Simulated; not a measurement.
Geometry relaxation, with input and output: In16HO24 (charge +1) (part 1 of 4)

- system: In16HO24 (defect cell, 41 atoms in the cell, total charge +1)
- method: DFT PBE, scalar-relativistic, plane waves, PAW, no spin polarisation

The structure derives from a Materials Project entry. It belongs to a series of runs on one base structure; here: H interstitial, charge +1, atoms relaxed at the host's cell.

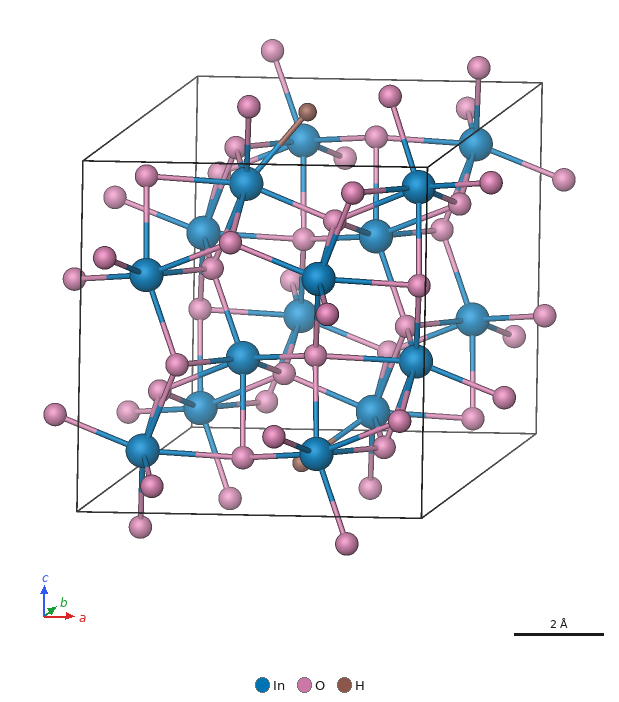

Figure 1. The starting structure (ball-and-stick view of the cell of the calculation, seen slightly off an axis; bonded neighbours outside the cell are drawn too). An atom can appear more than once, as a periodic image.

Input file
```yaml
crystal:
  lattice:
    - [-5.575235333, -3.2188636203, 4.9190313857]
    - [5.575235333, -3.2188636203, 4.9190313857]
    - [0.0, 6.4377272406, 4.9190313857]
  atoms:
    - { symbol: In, position: [0.6424048252, 0.6442054098, 0.6417296643] }
    - { symbol: In, position: [0.1429819301, 0.1428835243, 0.6429131097] }
    - { symbol: In, position: [0.1420420248, 0.643322112, 0.1430514237] }
    - { symbol: In, position: [0.6457330802, 0.1414285612, 0.1428869256] }
    - { symbol: In, position: [0.8570264402, 0.8582239331, 0.8565894211] }
    - { symbol: In, position: [0.3572066445, 0.3587714246, 0.8549893179] }
    - { symbol: In, position: [0.3569096134, 0.8586611708, 0.3578462593] }
    - { symbol: In, position: [0.8586575283, 0.3579658582, 0.3578966521] }
    - { symbol: In, position: [0.3569846351, 0.3565029128, 0.3587559018] }
    - { symbol: In, position: [0.856966452, 0.8566711821, 0.3570418331] }
    - { symbol: In, position: [0.8581623951, 0.3576662609, 0.8548034391] }
    - { symbol: In, position: [0.3565749913, 0.858241713, 0.8570128517] }
    - { symbol: In, position: [0.1412600217, 0.142275295, 0.1423415524] }
    - { symbol: In, position: [0.6425340876, 0.643346288, 0.141661107] }
    - { symbol: In, position: [0.6427875519, 0.1428608163, 0.6412800537] }
    - { symbol: In, position: [0.1418043203, 0.6440710428, 0.6422336941] }
    - { symbol: O, position: [0.6022511422, 0.250108997, 0.3961905861] }
    - { symbol: O, position: [0.1009019135, 0.7507168122, 0.398274133] }
    - { symbol: O, position: [0.1028800958, 0.2507510161, 0.8980198242] }
    - { symbol: O, position: [0.6023490102, 0.7543245839, 0.8968033667] }
    - { symbol: O, position: [0.249145789, 0.3991136516, 0.6021170212] }
    - { symbol: O, position: [0.749886689, 0.8991030503, 0.6006688112] }
    - { symbol: O, position: [0.7576208522, 0.3970541667, 0.1019892475] }
    - { symbol: O, position: [0.2495985821, 0.8980006346, 0.1018473622] }
    - { symbol: O, position: [0.3962397296, 0.6033735394, 0.2559894324] }
    - { symbol: O, position: [0.8986647486, 0.1010447187, 0.2508051046] }
    - { symbol: O, position: [0.8970031581, 0.6026090043, 0.7486190396] }
    - { symbol: O, position: [0.3983607342, 0.1029724274, 0.7494050321] }
    - { symbol: O, position: [0.3977181194, 0.751395888, 0.602471628] }
    - { symbol: O, position: [0.8992126303, 0.2498341176, 0.6009437273] }
    - { symbol: O, position: [0.897567268, 0.7505683553, 0.1011666104] }
    - { symbol: O, position: [0.3986023748, 0.244158401, 0.1027807144] }
    - { symbol: O, position: [0.6030094463, 0.3978150807, 0.7437101797] }
    - { symbol: O, position: [0.1010414734, 0.8994914176, 0.7497728045] }
    - { symbol: O, position: [0.1035712851, 0.3980518293, 0.2499123478] }
    - { symbol: O, position: [0.6016181548, 0.8976285686, 0.2497099988] }
    - { symbol: O, position: [0.7496663751, 0.6018833804, 0.3969557274] }
    - { symbol: O, position: [0.2495565421, 0.1021996566, 0.3985178077] }
    - { symbol: O, position: [0.2454112213, 0.6037890073, 0.8968578908] }
    - { symbol: O, position: [0.7507462095, 0.1033551217, 0.897474362] }
    - { symbol: H, position: [0.4973399138, 0.4627257352, 0.0367973672] }
  host:
    lattice:
      - [2.7876176665, 1.6094318101, 4.9190313857]
      - [-2.7876176665, 1.6094318101, 4.9190313857]
      - [0.0, -3.2188636203, 4.9190313857]
    atoms:
      - { symbol: In, position: [0.6427970982, 0.6427970982, 0.6427970982] }
      - { symbol: In, position: [0.8572029018, 0.8572029018, 0.8572029018] }
      - { symbol: In, position: [0.3572029018, 0.3572029018, 0.3572029018] }
      - { symbol: In, position: [0.1427970982, 0.1427970982, 0.1427970982] }
      - { symbol: O, position: [0.0465672022, 0.75, 0.4534327978] }
      - { symbol: O, position: [0.75, 0.4534327978, 0.0465672022] }
      - { symbol: O, position: [0.4534327978, 0.0465672022, 0.75] }
      - { symbol: O, position: [0.9534327978, 0.25, 0.5465672022] }
      - { symbol: O, position: [0.5465672022, 0.9534327978, 0.25] }
      - { symbol: O, position: [0.25, 0.5465672022, 0.9534327978] }
total_charge: 1
basis:
  ecutwfc: 420
  xc_grid: 2
kpoints:
  mp_grid: { grid: [2, 2, 2], shift: [0.5, 0.5, 0.5] }
hamiltonian:
  xc: pbe
scf:
  occupations: { method: gaussian, width: 0.01 }
output:
  forces: true
  stress: false
  eigenvalues: true
  charged_corrections:
    defect_position: [0.5, 0.47916667, 0.02083333]
    epsilon: [[12.976, 0.0, 0.0], [0.0, 12.976, 0.0], [0.0, 0.0, 16.5157]]
  write_density: true
  write_potential: true
  elf: true
  volumetric_format: npy
relax:
  adjacent_minimum: "off"
  f_tol: 0.025
  max_steps: 45
```

Machine: 4 threads of Arm Neoverse V2, 24 GiB of memory available, shared host.

Launch command:
```bash
dft run input.yaml --threads 4 --pin off --max-ram 10240MiB --backend cpu --events-out ev --progress --plain --runs-dir out
```

Output
```
Engine: dft, aarch64-unknown-linux-gnu
Pseudopotentials: kind: paw
Pseudopotential: In, paw, valence charge 13, recommended cutoff 420 eV (normal), In.paw
Pseudopotential: O, paw, valence charge 6, recommended cutoff 420 eV (normal), O.paw
Pseudopotential: H, paw, valence charge 1, recommended cutoff 420 eV (normal), H.paw
Functional definition: PBE
  parameter kappa = 0.804
  parameter beta = 0.06672455060314922
  exchange = pbe_x(kappa = kappa, mu = beta*pi^2/3)
  correlation = pbe_c(beta = beta)
Crystal: 41 atoms, lattice volume = 529.659 Å³
Basis set: ecut = 420 eV, 10397 PW (Γ), exchange–correlation on 120×120×120 points (8 copies of the dense FFT grid, shifted against one another)
Bands: 217, of which v1, the nominal top of the filled ones, is band 176 counted from 1 (175 counted from 0)
Symmetry: 1 space group operations
Space group: P1 (ITA 1), of the structure as read, at distance tolerance 8.1e-5 Å
k-points: 4 of 8 (time reversal used)
Non-local potential: In, projectors of the file, l = 0: 2, l = 1: 2, l = 2: 2, l = 3: 2
Non-local potential: O, projectors of the file, l = 0: 2, l = 1: 2, l = 2: 1
Non-local potential: H, projectors of the file, l = 0: 2, l = 1: 1
PAW form: soft (Blöchl's): semilocal exchange-correlation on the pseudo side does not see the compensation charge
PAW one-centre angular grid: In, 590 points (default); XC on 64 Gauss nodes
PAW one-centre angular grid: O, 110 points (default); XC on 64 Gauss nodes
PAW one-centre angular grid: H, 110 points (default); XC on 64 Gauss nodes
Initial density: superposition of atomic densities (neutral atoms scaled as one to the charged cell's electrons: chi_scale 0, normalization atom), corrected by the library's trained network
Initial wavefunctions: pseudopotential atomic-orbital guess
Functional: x = pbe(κ = 0.804, μ = 0.2195149727645171), c = pbe(β = 0.06672455060314922)
SCF iter   1: F=—  HF=-103209.009236 eV  |F-HF|=—  |Δ(HF+E_count)|=         —  Δρ=1.47e-2  dr2=2.16e0  ethr=1.77e-3  ⟨swp⟩=6.0  Hψ=3329  notcnv=0
preconditioner: auto → Resta (q_TF=auto, 2.549 Å⁻¹)  ε∞=4.6  [insulator: Δε(μ)=1.660 eV  Ē_g=16.039 eV  σ=0.010 eV  W_gap=1.00  n_scr=152 (ndim 8)  ℏωp=30.3 eV  f_vac=0.020  D(μ)=0.00/eV (n_scr^D=0)  ε∞_Penn≈4.6]
SCF iter   2: F=—  HF=-103208.493472 eV  |F-HF|=—  |Δ(HF+E_count)|=   5.16e-1  Δρ=6.40e-3  dr2=3.07e-1  ethr=6.12e-4  ⟨swp⟩=3.0  Hψ=1025  notcnv=0  defer=143
SCF iter   3: F=—  HF=-103208.421275 eV  |F-HF|=—  |Δ(HF+E_count)|=   7.22e-2  Δρ=3.84e-3  dr2=8.87e-2  ethr=8.71e-5  ⟨swp⟩=3.0  Hψ=1471  notcnv=0  defer=143
SCF iter   4: F=—  HF=-103208.407478 eV  |F-HF|=—  |Δ(HF+E_count)|=   1.38e-2  Δρ=1.73e-3  dr2=1.23e-2  ethr=2.52e-5  ⟨swp⟩=2.0  Hψ=1450  notcnv=0  defer=143
SCF iter   5: F=—  HF=-103208.407126 eV  |F-HF|=—  |Δ(HF+E_count)|=   3.52e-4  Δρ=1.22e-3  dr2=8.12e-3  ethr=3.50e-6  ⟨swp⟩=2.0  Hψ=1593  notcnv=0  defer=143
SCF iter   6: F=—  HF=-103208.406006 eV  |F-HF|=—  |Δ(HF+E_count)|=   1.12e-3  Δρ=2.82e-4  dr2=6.15e-4  ethr=2.31e-6  ⟨swp⟩=2.0  Hψ=1450  notcnv=0  defer=143
SCF iter   7: F=—  HF=-103208.405979 eV  |F-HF|=—  |Δ(HF+E_count)|=   2.70e-5  Δρ=1.65e-4  dr2=1.15e-4  ethr=1.75e-7  ⟨swp⟩=2.0  Hψ=1421  notcnv=0  defer=143
SCF iter   8: F=—  HF=-103208.406008 eV  |F-HF|=—  |Δ(HF+E_count)|=   2.89e-5  Δρ=8.18e-5  dr2=3.99e-5  ethr=3.27e-8  ⟨swp⟩=2.0  Hψ=1429  notcnv=0  defer=143
SCF iter   9: F=-103208.406010 eV  HF=-103208.406010 eV  |F-HF|=3.13e-7  |Δ(HF+E_count)|=   2.03e-6  Δρ=2.40e-5  dr2=3.35e-6  ethr=4.44e-9  ⟨swp⟩=16.8  Hψ=8656  notcnv=0
SCF 1 converged in 9 iterations: F = -103208.406010 eV  dr2 = 3.35e-6
  greatest PAW one-centre occupation: 0.989 electrons in one spin orbital (limit 2), on the In atom at site 3 (counted from 0), in its partial waves of l = 2
relax step   1: F+E_penalty+E_count = -103208.40601039 eV  Δ(F+E_penalty+E_count) = +0.000e0 eV  max|allowed force component| = 1.091e0 eV/Å  Δτ_max = 0.0000 Å  (9 SCF iters, dr2 threshold 1.56e-5 eV, accepted)
Initial density: handed on by an earlier stage of this run
Initial wavefunctions: those handed on with the density
iter 1 solved again at ethr=1.05e-4 eV; its pass at ethr=3.10e-3 eV (dr2=3.69e-1 eV) is discarded
SCF iter   1: F=—  HF=-103209.304070 eV  |F-HF|=—  |Δ(HF+E_count)|=         —  Δρ=8.60e-3  dr2=3.64e-1  ethr=1.05e-4  ⟨swp⟩=1.8  Hψ=2478  notcnv=0  defer=144
preconditioner: auto → Resta (q_TF=auto, 2.549 Å⁻¹)  ε∞=4.6  [insulator: Δε(μ)=1.875 eV  Ē_g=15.956 eV  σ=0.010 eV  W_gap=1.00  n_scr=152 (ndim 8)  ℏωp=30.3 eV  f_vac=0.022  D(μ)=0.00/eV (n_scr^D=0)  ε∞_Penn≈4.6]
SCF iter   2: F=—  HF=-103209.219621 eV  |F-HF|=—  |Δ(HF+E_count)|=   8.44e-2  Δρ=4.11e-3  dr2=6.20e-2  ethr=1.03e-4  ⟨swp⟩=2.8  Hψ=1451  notcnv=0  defer=144
SCF iter   3: F=—  HF=-103209.210101 eV  |F-HF|=—  |Δ(HF+E_count)|=   9.52e-3  Δρ=2.23e-3  dr2=2.77e-2  ethr=1.76e-5  ⟨swp⟩=3.0  Hψ=1528  notcnv=0  defer=144
SCF iter   4: F=—  HF=-103209.206353 eV  |F-HF|=—  |Δ(HF+E_count)|=   3.75e-3  Δρ=6.10e-4  dr2=1.79e-3  ethr=7.88e-6  ⟨swp⟩=2.0  Hψ=1520  notcnv=0  defer=144
SCF iter   5: F=—  HF=-103209.206505 eV  |F-HF|=—  |Δ(HF+E_count)|=   1.53e-4  Δρ=4.04e-4  dr2=8.05e-4  ethr=5.09e-7  ⟨swp⟩=2.0  Hψ=1445  notcnv=0  defer=144
SCF iter   6: F=—  HF=-103209.206415 eV  |F-HF|=—  |Δ(HF+E_count)|=   9.03e-5  Δρ=1.06e-4  dr2=5.49e-5  ethr=2.11e-8  ⟨swp⟩=16.2  Hψ=8463  notcnv=0
SCF iter   7: F=-103209.206420 eV  HF=-103209.206421 eV  |F-HF|=1.18e-6  |Δ(HF+E_count)|=   6.29e-6  Δρ=5.40e-5  dr2=1.25e-5  ethr=1.56e-8  ⟨swp⟩=12.0  Hψ=7977  notcnv=0
SCF 2 converged in 7 iterations: F = -103209.206420 eV  dr2 = 1.25e-5
[... from here on the iterations of each SCF are left out, up to the last one ...]
relax step   2: F+E_penalty+E_count = -103209.20642001 eV  Δ(F+E_penalty+E_count) = -8.004e-1 eV  max|allowed force component| = 1.737e0 eV/Å  Δτ_max = 0.1949 Å  (7 SCF iters, dr2 threshold 7.44e-5 eV, accepted)
preconditioner: auto → Resta (q_TF=auto, 2.549 Å⁻¹)  ε∞=4.6  [insulator: Δε(μ)=2.230 eV  Ē_g=15.970 eV  σ=0.010 eV  W_gap=1.00  n_scr=152 (ndim 8)  ℏωp=30.3 eV  f_vac=0.023  D(μ)=0.00/eV (n_scr^D=0)  ε∞_Penn≈4.6]
SCF 3 converged in 6 iterations: F = -103210.013810 eV  dr2 = 1.34e-5
relax step   3: F+E_penalty+E_count = -103210.01380979 eV  Δ(F+E_penalty+E_count) = -8.074e-1 eV  max|allowed force component| = 2.321e0 eV/Å  Δτ_max = 0.1949 Å  (6 SCF iters, dr2 threshold 1.00e-4 eV, accepted)
preconditioner: auto → Resta (q_TF=auto, 2.549 Å⁻¹)  ε∞=4.6  [insulator: Δε(μ)=2.328 eV  Ē_g=16.005 eV  σ=0.010 eV  W_gap=1.00  n_scr=152 (ndim 8)  ℏωp=30.3 eV  f_vac=0.024  D(μ)=0.00/eV (n_scr^D=0)  ε∞_Penn≈4.6]
SCF 4 converged in 6 iterations: F = -103210.867617 eV  dr2 = 7.20e-6
relax step   4: F+E_penalty+E_count = -103210.86761706 eV  Δ(F+E_penalty+E_count) = -8.538e-1 eV  max|allowed force component| = 2.755e0 eV/Å  Δτ_max = 0.1943 Å  (6 SCF iters, dr2 threshold 1.00e-4 eV, accepted)
preconditioner: auto → Resta (q_TF=auto, 2.549 Å⁻¹)  ε∞=4.6  [insulator: Δε(μ)=2.343 eV  Ē_g=16.062 eV  σ=0.010 eV  W_gap=1.00  n_scr=152 (ndim 8)  ℏωp=30.3 eV  f_vac=0.025  D(μ)=0.00/eV (n_scr^D=0)  ε∞_Penn≈4.6]
SCF 5 converged in 6 iterations: F = -103211.689781 eV  dr2 = 1.93e-5
relax step   5: F+E_penalty+E_count = -103211.68978109 eV  Δ(F+E_penalty+E_count) = -8.222e-1 eV  max|allowed force component| = 1.121e0 eV/Å  Δτ_max = 0.1951 Å  (6 SCF iters, dr2 threshold 1.00e-4 eV, accepted)
preconditioner: auto → Resta (q_TF=auto, 2.549 Å⁻¹)  ε∞=4.5  [insulator: Δε(μ)=2.345 eV  Ē_g=16.079 eV  σ=0.010 eV  W_gap=1.00  n_scr=152 (ndim 8)  ℏωp=30.3 eV  f_vac=0.025  D(μ)=0.00/eV (n_scr^D=0)  ε∞_Penn≈4.5]
SCF 6 converged in 6 iterations: F = -103211.668034 eV  dr2 = 1.84e-5
relax step   6: F+E_penalty+E_count = -103211.66803365 eV  Δ(F+E_penalty+E_count) = +2.175e-2 eV  max|allowed force component| = 3.284e0 eV/Å  Δτ_max = 0.1643 Å  (6 SCF iters, dr2 threshold 1.00e-4 eV, rejected (line search))
preconditioner: auto → Resta (q_TF=auto, 2.549 Å⁻¹)  ε∞=4.6  [insulator: Δε(μ)=2.352 eV  Ē_g=16.064 eV  σ=0.010 eV  W_gap=1.00  n_scr=152 (ndim 8)  ℏωp=30.3 eV  f_vac=0.025  D(μ)=0.00/eV (n_scr^D=0)  ε∞_Penn≈4.6]
SCF 7 converged in 9 iterations: F = -103211.805532 eV  dr2 = 8.42e-8
relax step   7: F+E_penalty+E_count = -103211.80553158 eV  Δ(F+E_penalty+E_count) = -1.158e-1 eV  max|allowed force component| = 4.874e-1 eV/Å  Δτ_max = 0.0822 Å  (9 SCF iters, accepted)
preconditioner: auto → Resta (q_TF=auto, 2.549 Å⁻¹)  ε∞=4.6  [insulator: Δε(μ)=2.346 eV  Ē_g=16.062 eV  σ=0.010 eV  W_gap=1.00  n_scr=152 (ndim 8)  ℏωp=30.3 eV  f_vac=0.025  D(μ)=0.00/eV (n_scr^D=0)  ε∞_Penn≈4.6]
SCF 8 converged in 5 iterations: F = -103211.821471 eV  dr2 = 2.58e-5
relax step   8: F+E_penalty+E_count = -103211.82147129 eV  Δ(F+E_penalty+E_count) = -1.594e-2 eV  max|allowed force component| = 5.924e-2 eV/Å  Δτ_max = 0.0484 Å  (5 SCF iters, dr2 threshold 3.94e-5 eV, accepted)
SCF iter   1: F=—  HF=-103211.822025 eV  |F-HF|=—  |Δ(HF+E_count)|=         —  Δρ=8.44e-4  dr2=1.42e-3  ethr=4.32e-6  ⟨swp⟩=3.0  Hψ=1765  notcnv=0  defer=148
preconditioner: auto → Resta (q_TF=auto, 2.549 Å⁻¹)  ε∞=4.6  [insulator: Δε(μ)=2.349 eV  Ē_g=16.062 eV  σ=0.010 eV  W_gap=1.00  n_scr=152 (ndim 8)  ℏωp=30.3 eV  f_vac=0.025  D(μ)=0.00/eV (n_scr^D=0)  ε∞_Penn≈4.6]
SCF iter   2: F=—  HF=-103211.821710 eV  |F-HF|=—  |Δ(HF+E_count)|=   3.16e-4  Δρ=4.02e-4  dr2=2.78e-4  ethr=4.04e-7  ⟨swp⟩=2.0  Hψ=1358  notcnv=0  defer=148
SCF iter   3: F=—  HF=-103211.821700 eV  |F-HF|=—  |Δ(HF+E_count)|=   9.56e-6  Δρ=1.03e-4  dr2=3.71e-5  ethr=7.91e-8  ⟨swp⟩=2.0  Hψ=1367  notcnv=0  defer=148
SCF iter   4: F=—  HF=-103211.822221 eV  |F-HF|=—  |Δ(HF+E_count)|=   5.20e-4  Δρ=4.12e-5  dr2=8.08e-6  ethr=1.05e-8  ⟨swp⟩=2.0  Hψ=1424  notcnv=0  defer=148
SCF iter   5: F=—  HF=-103211.822221 eV  |F-HF|=—  |Δ(HF+E_count)|=   1.16e-7  Δρ=1.65e-5  dr2=1.39e-6  ethr=2.29e-9  ⟨swp⟩=2.0  Hψ=1008  notcnv=0  defer=148
SCF iter   6: F=—  HF=-103211.822221 eV  |F-HF|=—  |Δ(HF+E_count)|=   1.18e-8  Δρ=6.09e-6  dr2=2.17e-7  ethr=3.95e-10  ⟨swp⟩=3.0  Hψ=1428  notcnv=0  defer=148
SCF iter   7: F=-103211.822221 eV  HF=-103211.822221 eV  |F-HF|=5.76e-9  |Δ(HF+E_count)|=   3.33e-8  Δρ=1.79e-6  dr2=1.81e-8  ethr=2.84e-11  ⟨swp⟩=13.8  Hψ=5855  notcnv=0
SCF 9 converged in 7 iterations: F = -103211.822221 eV  dr2 = 1.81e-8
relax step   9: F+E_penalty+E_count = -103211.82222060 eV  Δ(F+E_penalty+E_count) = -7.493e-4 eV  max|allowed force component| = 1.024e-2 eV/Å  Δτ_max = 0.0148 Å  (7 SCF iters, accepted)
```

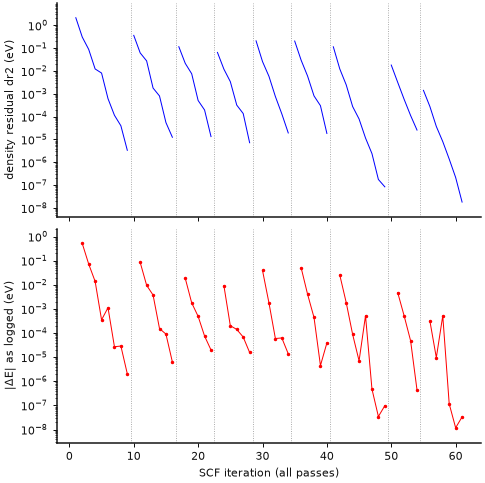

Figure 2. Convergence of the self-consistent field: density residual dr2 and size of the energy change against the SCF iteration. The dotted lines part the SCF passes of the relaxation: geometry steps, rejected trials and re-solves on a re-selected basis. The 9 passes take 5 to 9 iterations each, 61 in all.

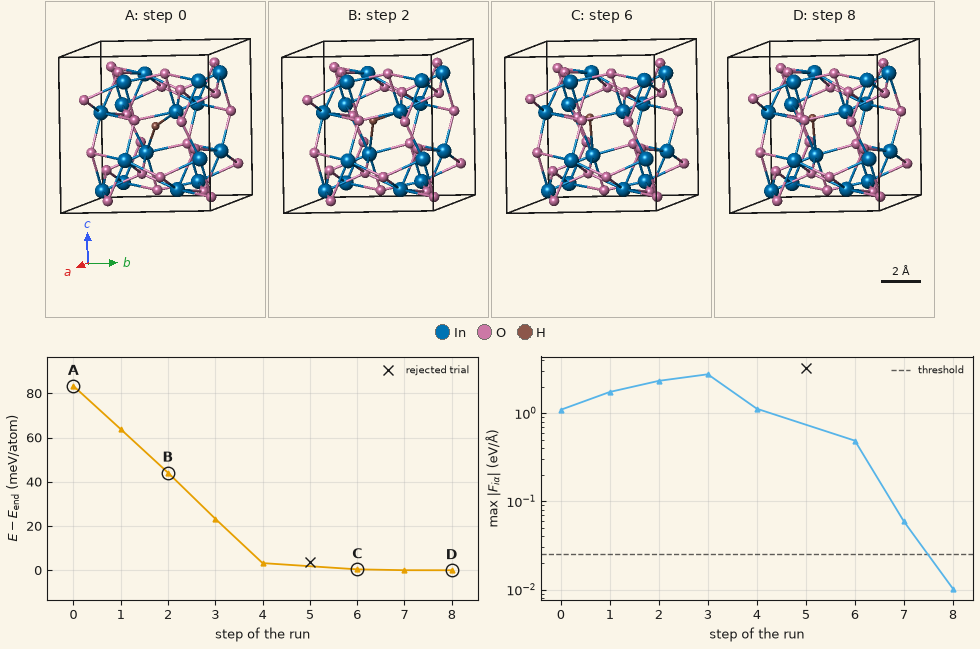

Figure 3. Frames of the relaxation (ball-and-stick view of the cell of the calculation (origin shifted), seen slightly off an axis) above the curves, on which the letters mark them (the first geometry is step 0 here and step 1 in the log).

Run time: the PBE relaxation behind this (41 atoms in its input) took 3.7 min on 4 threads of Arm Neoverse V2. The machine was shared, so the time is rough. The program was a development build.
